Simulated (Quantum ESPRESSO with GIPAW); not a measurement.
# MgO: how strain moves the NMR lines

MgO in the hexagonal space group P6₃mc. The magnetic shielding tensors come from a GIPAW calculation (PBEsol, Quantum ESPRESSO), with the atoms relaxed in each cell. The cell was strained in the basal plane alone, with the height of the cell held, from −1.5 to 1.5 %. Lines are parabolas through the points.

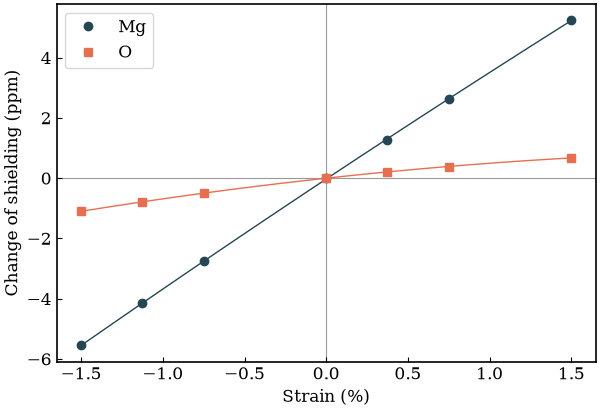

| strain (%) | mean bond at Mg (Å) | Mg (ppm) | O (ppm) |
| --- | --- | --- | --- |
| −1.5 | 1.957 | 493.5 | 193.2 |
| −1.1 | 1.962 | 494.9 | 193.6 |
| −0.8 | 1.968 | 496.3 | 193.8 |
| 0.0 | 1.979 | 499.0 | 194.3 |
| 0.4 | 1.984 | 500.3 | 194.6 |
| 0.8 | 1.990 | 501.7 | 194.7 |
| 1.5 | 2.001 | 504.3 | 195.0 |

Mg moves more, by 3.6 ppm for 1 % of strain near zero. More shielding means a lower shift, so its line moves to the right in the spectrum as the crystal is stretched. Zero strain is the given cell, which needn't be this functional's own rest cell. This is not the usual form of MgO, which has the space group Fm3̄m.

Wall times in the study that this comes from, which may hold more runs than are used here (PBEsol, MgO, 4 atoms, k-mesh 8×8×5, cutoff 65 Ry), all on 4 MPI ranks of Arm Neoverse V2, shared host:

| program | run | runs | wall time |
| --- | --- | --- | --- |
| Quantum ESPRESSO's pw.x | SCF | 7 | 15 to 23 s each |
| Quantum ESPRESSO's gipaw.x | NMR shieldings | 7 | 1.9 to 3.4 min each |

Each time is that of one step. Some steps read the files of earlier runs, which need not all be listed here.

[This study's Quantum ESPRESSO runs used a patched development version (8.0dev).]
